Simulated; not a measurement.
# TePtSe (model structure) sheet: optical absorption

Aim: how much light one layer of TePtSe (model structure) absorbs, and at which energies. The structure is a model built here, which may or may not match a known phase.

Calculated with an electronic-structure code; DFT, PBE, plane-wave PAW, default files, scalar-relativistic, independent-particle optical response without local fields.

## Step 1: Starting point

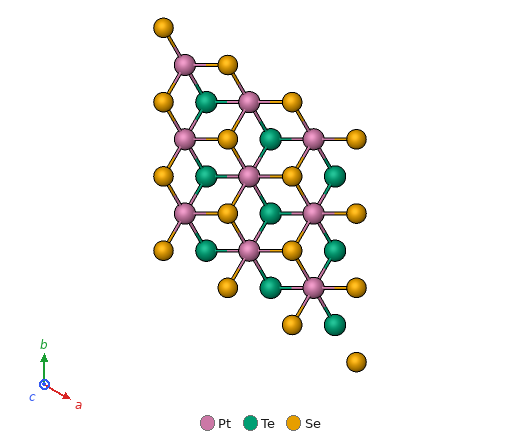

The cell as given, from above (platinum pink, tellurium teal, selenium orange). 3×3×1 cells are drawn. Bonds to atoms that aren't drawn are left out. Some periodic images of atoms are drawn too.

The cell holds 3 atoms: 1 Pt, 1 Te and 1 Se. Cell: a = 3.852 Å, b = 3.852 Å, c = 28.796 Å, α = 90.0°, β = 90.0°, γ = 120.0°. The Te of the upper face replaced by Se in a single layer of Te2Pt. Vacuum lies along c. The height across the vacuum is the one that the program set for its solve, not the one typed.

## Step 2: Relaxation

Spectra hang on bond lengths, so the cell is first brought to its minimum.

This step: DFT, PBE, plane-wave PAW, default files, scalar-relativistic, relaxation.

The input, input.yaml:

```yaml
crystal:
  lattice:
    - [3.85232524, 0.0, 0.0]
    - [-1.92616262, 3.33621152, 0.0]
    - [0.0, 0.0, 18.6005]
  atoms:
    - { symbol: Pt, position: [0.33333333, 0.66666667, 0.5] }
    - { symbol: Te, position: [0.66666667, 0.33333333, 0.43284462] }
    - { symbol: Se, position: [0.0, 0.0, 0.56715538] }
  periodic: [true, true, false]
kpoints:
  mp_grid: { grid: [8, 8, 1] }
scf:
  occupations: { method: fermi_dirac, width: 0.05 }
hamiltonian:
  xc: pbe
  pseudopotentials: { kind: paw }
output:
  forces: true
  stress: true
relax:
  f_tol: 0.02
  max_steps: 50
  cell: {}
```

Launch:

```sh
> dft run input.yaml --threads 4 --pin off --max-ram 8192MiB --backend cpu --events-out ev --progress --plain --runs-dir out
```

Numbers of over 12 decimals in the logs are rounded to 6 here.

The log of the run:

```text
Warning: crystal.periodic: the lattice vector that does not repeat stood 0.000° off the slab's normal, 18.601 Å along it as the deck builds it. The run solves the slab on a vector along the normal, 28.796 Å long, with every atom where it was (on the deck's vector they left 16.10 Å outside them, and the widest stretch free of ions among them is 1.25 Å). A fractional position that the run reports is one of the run's ce [...]
crystal.periodic: the lattice vector that does not repeat stood 0.000° off the slab's normal, 18.601 Å along it as the deck builds it. The run solves the slab on a vector along the normal, 28.796 Å long, with every atom where it was (on the deck's vector they left 16.10 Å outside them, and the widest stretch free of ions among them is 1.25 Å). A fractional position that the run reports is one of the run's cell, which [...]
Engine: dft, x86_64-unknown-linux-gnu
Pseudopotentials: kind: paw
Pseudopotential: Pt, paw, valence charge 18, recommended cutoff 420 eV (normal), Pt.paw
Pseudopotential: Te, paw, valence charge 16, recommended cutoff 420 eV (normal), Te.paw
Pseudopotential: Se, paw, valence charge 16, recommended cutoff 420 eV (normal), Se.paw
Functional definition: PBE
  parameter kappa = 0.804
  parameter beta = 0.066725
  exchange = pbe_x(kappa = kappa, mu = beta*pi^2/3)
  correlation = pbe_c(beta = beta)
Crystal: 3 atoms, lattice volume = 370.097 Å³
Basis set: ecut = 420 eV, 7249 PW (Γ), exchange–correlation on 54×54×400 points (8 copies of the dense FFT grid, shifted against one another)
Bands: 30, of which v1, the nominal top of the filled ones, is band 25 counted from 1 (24 counted from 0)
Symmetry: 6 space group operations
Space group: P3m1 (ITA 156), of the structure as read, at distance tolerance 7.2e-5 Å
k-points: 10 of 64 (time reversal used)
Non-local potential: Pt, projectors of the file, l = 0: 3, l = 1: 2, l = 2: 2, l = 3: 1
Non-local potential: Te, projectors of the file, l = 0: 2, l = 1: 2, l = 2: 2, l = 3: 2
Non-local potential: Se, projectors of the file, l = 0: 2, l = 1: 2, l = 2: 3, l = 3: 1
PAW form: soft (Blöchl's): semilocal exchange-correlation on the pseudo side does not see the compensation charge
PAW one-centre angular grid: Pt, 590 points (default); XC on 64 Gauss nodes
PAW one-centre angular grid: Te, 590 points (default); XC on 64 Gauss nodes
PAW one-centre angular grid: Se, 590 points (default); XC on 64 Gauss nodes
Initial density: superposition of atomic densities (neutral atoms: chi_scale 0, normalization atom), corrected by the library's trained network
Initial wavefunctions: pseudopotential atomic-orbital guess
Functional: x = pbe(κ = 0.804, μ = 0.219515), c = pbe(β = 0.066725)
SCF iter   1: F=—  HF=-24972.894824 eV  |F-HF|=—  |Δ(HF+E_count)|=         —  Δρ=1.57e-3  dr2=1.63e-2  ethr=1.77e-3  ⟨swp⟩=14.5  Hψ=2110  notcnv=0
preconditioner: auto → Resta (q_TF=auto, 1.954 Å⁻¹)  ε∞=2.0  [insulator: Δε(μ)=1.109 eV  Ē_g=9.165 eV  σ=0.050 eV  W_gap=1.00  n_scr=46 (ndim 8)  ℏωp=9.1 eV  f_vac=0.781  D(μ)=0.00/eV (n_scr^D=0)  ε∞_Penn≈2.0  vacuum switching on, ρ_ref=6.1e-3 e/Å³]
SCF iter   2: F=—  HF=-24972.891692 eV  |F-HF|=—  |Δ(HF+E_count)|=   3.13e-3  Δρ=1.02e-3  dr2=2.73e-2  ethr=3.26e-5  ⟨swp⟩=3.7  Hψ=779  notcnv=0  defer=2
SCF iter   3: F=—  HF=-24972.889608 eV  |F-HF|=—  |Δ(HF+E_count)|=   2.08e-3  Δρ=5.19e-4  dr2=6.23e-3  ethr=3.26e-5  ⟨swp⟩=3.6  Hψ=500  notcnv=0  defer=2
SCF iter   4: F=—  HF=-24972.889281 eV  |F-HF|=—  |Δ(HF+E_count)|=   3.27e-4  Δρ=3.32e-4  dr2=5.49e-4  ethr=1.25e-5  ⟨swp⟩=2.5  Hψ=448  notcnv=0  defer=2
SCF iter   5: F=—  HF=-24972.889261 eV  |F-HF|=—  |Δ(HF+E_count)|=   2.01e-5  Δρ=1.04e-4  dr2=3.31e-5  ethr=1.10e-6  ⟨swp⟩=3.0  Hψ=484  notcnv=0  defer=2
SCF iter   6: F=—  HF=-24972.889259 eV  |F-HF|=—  |Δ(HF+E_count)|=   2.00e-6  Δρ=2.57e-5  dr2=1.48e-6  ethr=6.63e-8  ⟨swp⟩=3.3  Hψ=645  notcnv=0  defer=2
SCF iter   7: F=—  HF=-24972.889263 eV  |F-HF|=—  |Δ(HF+E_count)|=   4.01e-6  Δρ=5.96e-6  dr2=1.25e-7  ethr=2.97e-9  ⟨swp⟩=3.1  Hψ=635  notcnv=0  defer=2
SCF iter   8: F=-24972.889263 eV  HF=-24972.889263 eV  |F-HF|=1.68e-8  |Δ(HF+E_count)|=   1.98e-7  Δρ=1.11e-6  dr2=5.36e-9  ethr=2.00e-10  ⟨swp⟩=7.0  Hψ=1269  notcnv=0
SCF 1 converged in 8 iterations: F = -24972.889263 eV  dr2 = 5.36e-9
  greatest PAW one-centre occupation: 1.000 electrons in one spin orbital (limit 2), on the Pt atom at site 0 (counted from 0), in its partial waves of l = 0
relax step   1: F+E_penalty+E_count = -24972.88926329 eV  Δ(F+E_penalty+E_count) = +0.000e0 eV  max|allowed force component| = 2.136e0 eV/Å  Δτ_max = 0.0000 Å  P = +5.456 N/m  Ω = 370.097 Å³  fix = [c, alpha, beta]  reactions: c +0.000 N/m  (8 SCF iters, dr2 threshold 1.00e-7 eV, accepted)
Crystal: 3 atoms, lattice volume = 375.550 Å³
Basis set: ecut = 420 eV, 7405 PW (Γ), exchange–correlation on 54×54×400 points (8 copies of the dense FFT grid, shifted against one another)
Initial density: handed on by an earlier stage of this run
Initial wavefunctions: those handed on with the density
iter 1 solved again at ethr=1.36e-4 eV; its pass at ethr=3.10e-3 eV (dr2=6.80e-2 eV) is discarded
SCF iter   1: F=—  HF=-24973.072386 eV  |F-HF|=—  |Δ(HF+E_count)|=         —  Δρ=6.26e-3  dr2=7.34e-2  ethr=1.36e-4  ⟨swp⟩=2.1  Hψ=2160  notcnv=0
preconditioner: auto → Resta (q_TF=auto, 1.950 Å⁻¹)  ε∞=2.1  [insulator: Δε(μ)=0.822 eV  Ē_g=8.552 eV  σ=0.050 eV  W_gap=1.00  n_scr=46 (ndim 8)  ℏωp=9.0 eV  f_vac=0.769  D(μ)=0.00/eV (n_scr^D=0)  ε∞_Penn≈2.1  vacuum switching on, ρ_ref=5.3e-3 e/Å³]
SCF iter   2: F=—  HF=-24973.066785 eV  |F-HF|=—  |Δ(HF+E_count)|=   5.60e-3  Δρ=3.66e-3  dr2=3.85e-2  ethr=1.36e-4  ⟨swp⟩=4.2  Hψ=646  notcnv=0
SCF iter   3: F=—  HF=-24973.069375 eV  |F-HF|=—  |Δ(HF+E_count)|=   2.59e-3  Δρ=2.24e-3  dr2=6.61e-2  ethr=7.69e-5  ⟨swp⟩=2.7  Hψ=480  notcnv=0
SCF iter   4: F=—  HF=-24973.066940 eV  |F-HF|=—  |Δ(HF+E_count)|=   2.43e-3  Δρ=1.20e-3  dr2=3.83e-2  ethr=7.69e-5  ⟨swp⟩=3.0  Hψ=459  notcnv=0  defer=1
SCF iter   5: F=—  HF=-24973.064435 eV  |F-HF|=—  |Δ(HF+E_count)|=   2.50e-3  Δρ=4.20e-4  dr2=1.67e-3  ethr=7.67e-5  ⟨swp⟩=1.9  Hψ=399  notcnv=0  defer=1
SCF iter   6: F=—  HF=-24973.064505 eV  |F-HF|=—  |Δ(HF+E_count)|=   6.96e-5  Δρ=1.27e-4  dr2=6.39e-5  ethr=3.34e-6  ⟨swp⟩=2.6  Hψ=451  notcnv=0  defer=1
SCF iter   7: F=—  HF=-24973.064478 eV  |F-HF|=—  |Δ(HF+E_count)|=   2.63e-5  Δρ=4.65e-5  dr2=1.08e-5  ethr=1.28e-7  ⟨swp⟩=3.2  Hψ=577  notcnv=0  defer=1
SCF iter   8: F=—  HF=-24973.064480 eV  |F-HF|=—  |Δ(HF+E_count)|=   1.62e-6  Δρ=1.89e-5  dr2=3.36e-6  ethr=2.16e-8  ⟨swp⟩=2.0  Hψ=402  notcnv=0  defer=1
[...]
Crystal: 3 atoms, lattice volume = 374.987 Å³
iter 1 solved again at ethr=3.30e-5 eV; its pass at ethr=3.10e-3 eV (dr2=1.65e-2 eV) is discarded
SCF iter   1: F=—  HF=-24973.106308 eV  |F-HF|=—  |Δ(HF+E_count)|=         —  Δρ=3.11e-3  dr2=1.50e-2  ethr=3.30e-5  ⟨swp⟩=2.3  Hψ=1822  notcnv=0
preconditioner: auto → Resta (q_TF=auto, 1.950 Å⁻¹)  ε∞=2.1  [insulator: Δε(μ)=1.081 eV  Ē_g=8.736 eV  σ=0.050 eV  W_gap=1.00  n_scr=46 (ndim 8)  ℏωp=9.0 eV  f_vac=0.776  D(μ)=0.00/eV (n_scr^D=0)  ε∞_Penn≈2.1  vacuum switching on, ρ_ref=5.5e-3 e/Å³]
SCF iter   2: F=—  HF=-24973.106117 eV  |F-HF|=—  |Δ(HF+E_count)|=   1.91e-4  Δρ=1.75e-3  dr2=1.75e-2  ethr=3.01e-5  ⟨swp⟩=3.1  Hψ=511  notcnv=0
SCF iter   3: F=—  HF=-24973.106837 eV  |F-HF|=—  |Δ(HF+E_count)|=   7.21e-4  Δρ=1.28e-3  dr2=2.67e-2  ethr=3.01e-5  ⟨swp⟩=3.0  Hψ=537  notcnv=0
SCF iter   4: F=—  HF=-24973.105039 eV  |F-HF|=—  |Δ(HF+E_count)|=   1.80e-3  Δρ=4.40e-4  dr2=1.76e-3  ethr=3.01e-5  ⟨swp⟩=2.7  Hψ=463  notcnv=0
SCF iter   5: F=—  HF=-24973.104834 eV  |F-HF|=—  |Δ(HF+E_count)|=   2.05e-4  Δρ=1.25e-4  dr2=5.21e-5  ethr=3.52e-6  ⟨swp⟩=2.8  Hψ=460  notcnv=0
SCF iter   6: F=—  HF=-24973.104780 eV  |F-HF|=—  |Δ(HF+E_count)|=   5.38e-5  Δρ=4.93e-5  dr2=1.40e-5  ethr=1.04e-7  ⟨swp⟩=3.7  Hψ=575  notcnv=0
SCF iter   7: F=—  HF=-24973.104782 eV  |F-HF|=—  |Δ(HF+E_count)|=   1.38e-6  Δρ=1.50e-5  dr2=6.22e-7  ethr=2.79e-8  ⟨swp⟩=2.7  Hψ=521  notcnv=0
SCF iter   8: F=-24973.104782 eV  HF=-24973.104782 eV  |F-HF|=3.14e-8  |Δ(HF+E_count)|=   5.11e-7  Δρ=3.07e-6  dr2=1.09e-7  ethr=6.00e-10  ⟨swp⟩=7.0  Hψ=1335  notcnv=0
SCF 3 converged in 8 iterations: F = -24973.104782 eV  dr2 = 1.09e-7
relax step   3: F+E_penalty+E_count = -24973.10478204 eV  Δ(F+E_penalty+E_count) = -4.030e-2 eV  max|allowed force component| = 2.525e-1 eV/Å  Δτ_max = 0.0860 Å  P = +0.793 N/m  Ω = 374.987 Å³  energy of the carried Pulay correction = -2.193e-4 eV  fix = [c, alpha, beta]  reactions: c +0.000 N/m  (8 SCF iters, dr2 threshold 3.00e-7 eV, accepted)
[...]
relax step   4: F+E_penalty+E_count = -24973.10841962 eV  Δ(F+E_penalty+E_count) = -3.638e-3 eV  max|allowed force component| = 1.832e-2 eV/Å  Δτ_max = 0.0163 Å  P = +0.307 N/m  Ω = 375.428 Å³  energy of the carried Pulay correction = -2.389e-4 eV  fix = [c, alpha, beta]  reactions: c +0.000 N/m  (7 SCF iters, dr2 threshold 3.00e-7 eV, accepted)
[...]
relax step   5: F+E_penalty+E_count = -24973.10899423 eV  Δ(F+E_penalty+E_count) = -5.746e-4 eV  max|allowed force component| = 3.383e-2 eV/Å  Δτ_max = 0.0056 Å  P = +0.107 N/m  Ω = 377.236 Å³  energy of the carried Pulay correction = -3.192e-4 eV  fix = [c, alpha, beta]  reactions: c +0.000 N/m  (6 SCF iters, dr2 threshold 1.50e-7 eV, accepted)
[...]
relax step   6: F+E_penalty+E_count = -24973.10908561 eV  Δ(F+E_penalty+E_count) = -9.137e-5 eV  max|allowed force component| = 4.128e-3 eV/Å  Δτ_max = 0.0016 Å  P = +0.014 N/m  Ω = 377.849 Å³  energy of the carried Pulay correction = -3.463e-4 eV  fix = [c, alpha, beta]  reactions: c +0.000 N/m  (6 SCF iters, dr2 threshold 7.15e-8 eV, accepted)
Initial wavefunctions: pseudopotential atomic-orbital guess (no wavefunctions were taken with the density)
iter 1 solved again at ethr=1.98e-6 eV; its pass at ethr=3.10e-3 eV (dr2=9.92e-4 eV) is discarded
SCF iter   1: F=—  HF=-24973.102858 eV  |F-HF|=—  |Δ(HF+E_count)|=         —  Δρ=1.52e-4  dr2=2.59e-6  ethr=1.98e-6  ⟨swp⟩=5.7  Hψ=2989  notcnv=0
eigensolver tolerance schedule: the retry pair's looser diagonalisation over-reported the residual by 382.48 of it (diagonalisation noise at 0.32 of the residual, at the tolerance the schedule requests for it); recorded, not acted on — ethr = c·dr2/N_el stays at c = 1.0e-1
preconditioner: auto → Resta (q_TF=auto, 1.948 Å⁻¹)  ε∞=2.1  [insulator: Δε(μ)=1.053 eV  Ē_g=8.657 eV  σ=0.050 eV  W_gap=1.00  n_scr=46 (ndim 8)  ℏωp=9.0 eV  f_vac=0.775  D(μ)=0.00/eV (n_scr^D=0)  ε∞_Penn≈2.1  vacuum switching on, ρ_ref=5.4e-3 e/Å³]
SCF iter   2: F=—  HF=-24973.107030 eV  |F-HF|=—  |Δ(HF+E_count)|=   4.17e-3  Δρ=7.63e-5  dr2=1.16e-6  ethr=5.17e-9  ⟨swp⟩=4.3  Hψ=826  notcnv=0
SCF iter   3: F=—  HF=-24973.108761 eV  |F-HF|=—  |Δ(HF+E_count)|=   1.73e-3  Δρ=3.32e-5  dr2=4.85e-6  ethr=2.32e-9  ⟨swp⟩=3.8  Hψ=590  notcnv=0  recentre
SCF iter   4: F=—  HF=-24973.109210 eV  |F-HF|=—  |Δ(HF+E_count)|=   4.48e-4  Δρ=1.41e-5  dr2=2.89e-7  ethr=2.32e-9  ⟨swp⟩=3.1  Hψ=447  notcnv=0
SCF iter   5: F=—  HF=-24973.109370 eV  |F-HF|=—  |Δ(HF+E_count)|=   1.61e-4  Δρ=4.51e-6  dr2=8.92e-8  ethr=5.79e-10  ⟨swp⟩=3.3  Hψ=513  notcnv=0
SCF iter   6: F=—  HF=-24973.109391 eV  |F-HF|=—  |Δ(HF+E_count)|=   2.06e-5  Δρ=6.19e-7  dr2=2.45e-9  ethr=1.78e-10  ⟨swp⟩=2.9  Hψ=447  notcnv=0
SCF iter   7: F=—  HF=-24973.109391 eV  |F-HF|=—  |Δ(HF+E_count)|=   1.05e-7  Δρ=2.71e-7  dr2=2.71e-10  ethr=4.89e-12  ⟨swp⟩=3.3  Hψ=574  notcnv=0
SCF iter   8: F=-24973.109391 eV  HF=-24973.109391 eV  |F-HF|=4.87e-9  |Δ(HF+E_count)|=   2.50e-7  Δρ=5.48e-8  dr2=1.21e-11  ethr=1.00e-12  ⟨swp⟩=7.7  Hψ=2021  notcnv=0
SCF 7 converged in 8 iterations: F = -24973.109391 eV  dr2 = 1.21e-11
relax step   7: F+E_penalty+E_count = -24973.10939101 eV  Δ(F+E_penalty+E_count) = -3.054e-4 eV  max|allowed force component| = 4.149e-3 eV/Å  Δτ_max = 0.0000 Å  P = +0.011 N/m  Ω = 377.849 Å³  fix = [c, alpha, beta]  reactions: c +0.000 N/m  stress off target by 1.14e-2 N/m on what of the cell is left free  SCF on the basis re-selected at this cell (its energy is not comparable with the rows above)  (8 SCF iters)
basis re-selected at this cell: Δ(F+E_penalty+E_count) = -3.054e-4 eV, ΔP = -0.003 N/m vs the last step (what re-selecting the basis moved, of the pressure what is left beyond the Pulay correction that the steps carried, after the strain that the cell walked since its last selection, with what the two solves' SCF thresholds leave and, on support functions, any second-order correction that the steps lacked; it is no m [...]
SCF converged after 8 iterations
Free energy (F): -24973.109391 eV
Harris-Foulkes:  -24973.109391 eV  (|F-HF|=4.87e-9)
Internal energy: -24973.109383 eV  (E = F + TS)
E sigma→0 (E₀):  -24973.109387 eV
Entropy (-TS):   -0.000008 eV (-0.003 meV/atom)
Fermi energy:    -4.743969 eV
--- Per-component energies (eV) ---
  E_band       = -1719.506928
  E_kinetic    = 935.327800
  E_local      = -106281.610067  (includes V_loc(G=0)·N_el)
  E_nonlocal   = -706.146836
  E_hartree    = 52644.370911
  E_xc         = -489.670951
  E_vxc        = -504.296253  (∫ρ·V_xc dr)
  E_paw        = -16028.608991  (= ΣΔE_a)
  E_vpaw       = -451.523062  (= ΣTr[D̂ρ^β])
  E_aug_tail   = -0.000595  (compensation charges beyond the density's cutoff)
  E_ewald      = 44953.229345
  E_smearing   = -0.000008  (= −TS)
  E_closure    = 0.000000  (closes the sum)
  Σ components = -24973.109391   (vs F -24973.109391, Δ=0.00e0)
--- Forces (eV/Å), atoms counted from 1 ---
  atom   1  Pt     0.00000000     0.00000000    -0.00414862
  atom   2  Te     0.00000000    -0.00000000     0.00047550
  atom   3  Se    -0.00000000     0.00000000     0.00367343
  max |Σ_I F_I| component: 3.02e-7 eV/Å
--- 2D stress c σ (N/m, compression-positive) ---
        0.011357       0.000000      -0.000000
        0.000000       0.011357       0.000000
       -0.000000       0.000000       0.000000
  P = ½ c Tr σ = 0.0114 N/m
--- Relaxed structure (6 steps of the walk, 6 accepted, 1 SCFs on fresh bases) ---
  F+E_penalty+E_count = -24973.10939101 eV   max|allowed force component| = 4.149e-3 eV/Å   (the final SCF, on the basis selected at the relaxed cell)
  cell:  # Å, volume = 377.8493 Å³
    - [3.892460, 1.4852859394972103e-18, 0]
    - [-1.946230, 3.370969, 0]
    - [0, 0, 28.796495]
  atoms:
    - { symbol: Pt, position: [0.333333, 0.666667, 0.324341] }
    - { symbol: Te, position: [0.666667, 0.333333, 0.275463] }
    - { symbol: Se, position: [2.2805697084690296e-18, 0, 0.369090] }
```

Run time: 11 s. Hardware: 4 threads of Intel Xeon 6975P-C (Granite Rapids), shared host; peak memory 0.74 GiB; 38 s of CPU time.

With the open boundary the program solves in a cell lengthened to 28.8 Å along the normal; volumes below are of that cell.

The steps of the relaxation:

| step | energy less that of the first step (eV) | largest force component (eV/Å) | volume (Å³) |
| --- | --- | --- | --- |
| 1 | 0.0000 | 2.1355 | 370.10 |
| 2 | -0.1752 | 0.8360 | 375.55 |
| 3 | -0.2155 | 0.2525 | 374.99 |
| 4 | -0.2192 | 0.0183 | 375.43 |
| 5 | -0.2197 | 0.0338 | 377.24 |
| 6 | -0.2198 | 0.0041 | 377.85 |
| 7* | -0.2201 | 0.0041 | 377.85 |

Relaxation steps marked * repeat the geometry before them on a plane-wave basis chosen anew for their cell, so energy and pressure can jump there.

Forces are held to the 6 operations that the run works with; a distortion that breaks them can't arise in this run.

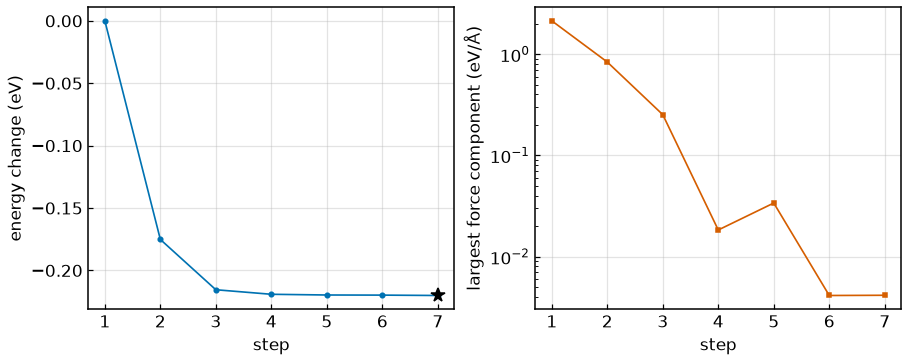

Energy and largest force along the relaxation. Stars mark steps on a basis chosen anew.

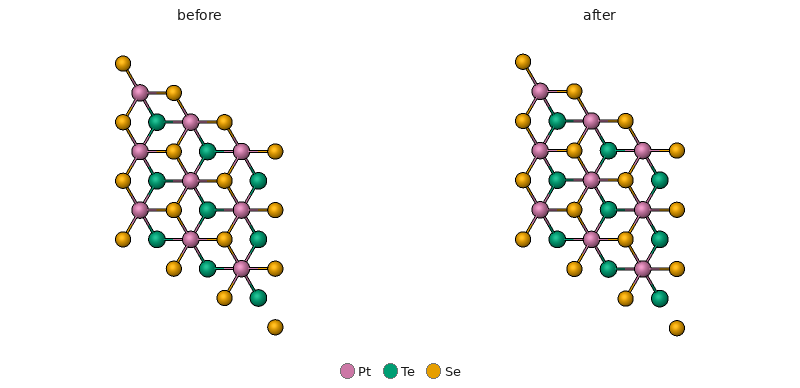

Before and after, at one scale. Bonds to atoms that aren't drawn are left out.

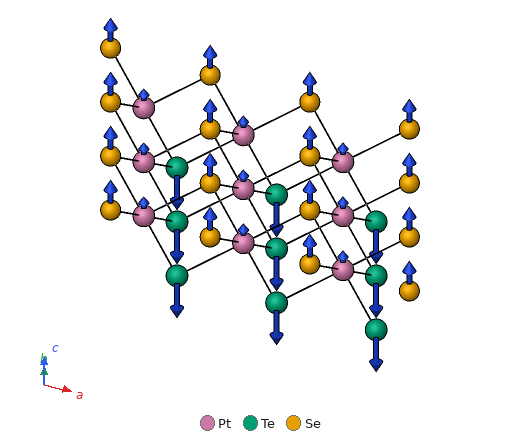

Displacements in the relaxation, exaggerated, measured against the changing cell; the longest in the cell stands for 0.12 Å. Bonds to atoms that aren't drawn are left out. 3×3×1 cells are drawn. Some periodic images of atoms are drawn too.

| cell as run | before | after | change |
| --- | --- | --- | --- |
| a (Å) | 3.852 | 3.892 | +1.0 % |
| b (Å) | 3.852 | 3.892 | +1.0 % |

The atoms that moved most (Å, along periodic axes as changes of fractional coordinates times the final cell, across vacuum about the mean position):

| atom | dx | dy | dz | length |
| --- | --- | --- | --- | --- |
| Te2 | 0.000 | 0.000 | -0.119 | 0.119 |
| Se3 | 0.000 | 0.000 | 0.079 | 0.079 |
| Pt1 | 0.000 | 0.000 | 0.040 | 0.040 |

Final coordinates:

```cif
data_structure
_symmetry_space_group_name_H-M 'P 1'
_symmetry_Int_Tables_number 1
_cell_length_a 3.8925
_cell_length_b 3.8925
_cell_length_c 28.7965
_cell_angle_alpha 90.000
_cell_angle_beta 90.000
_cell_angle_gamma 120.000
_cell_volume 377.85
loop_
_atom_site_label
_atom_site_type_symbol
_atom_site_fract_x
_atom_site_fract_y
_atom_site_fract_z
_atom_site_occupancy
Pt1 Pt 0.33333 0.66667 0.32434 1
Te2 Te 0.66667 0.33333 0.27546 1
Se3 Se 0.00000 0.00000 0.36909 1
```

The relaxation ends with a largest force component of 0.0041 eV/Å.

(Part 1 of 2 ends here.)

[Logs are printed without paths, hosts, clocks, repeated set-up lines and the standing remarks that a program may print on its own settings, such as how far it seeks lower states.]

[Hosts, paths, dates, database ids (printed as entryN), source tags and the programs' standing remarks are cut or masked in the printed files.]
